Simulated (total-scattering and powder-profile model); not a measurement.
# How small particles of FeSb₃ scatter

FeSb₃ (space group Im3̄, No. 204); a = 9.163 Å (computed by DFT). The scattering of X-rays by spheres cut from this crystal, 1, 1.2 and 3.6 nm across, was summed over all pairs of atoms (Debye's formula). The particles keep the crystal's positions; real surfaces would relax.

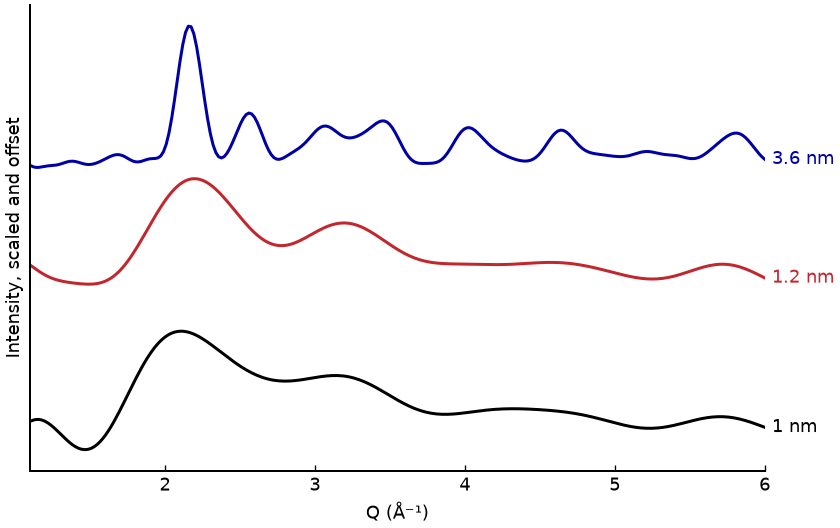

The strongest peak of the largest particle stands at 2.16 Å⁻¹. Its width at half height, counted from the valleys beside it, shrinks from 0.76 Å⁻¹ at 1 nm to 0.19 Å⁻¹ at 3.6 nm. A sphere of diameter D gives peaks about 7/D wide, 0.19 Å⁻¹ for 3.6 nm. The smallest particle has only 22 atoms, the largest 1012. With so few, the lines of the crystal become broad humps.
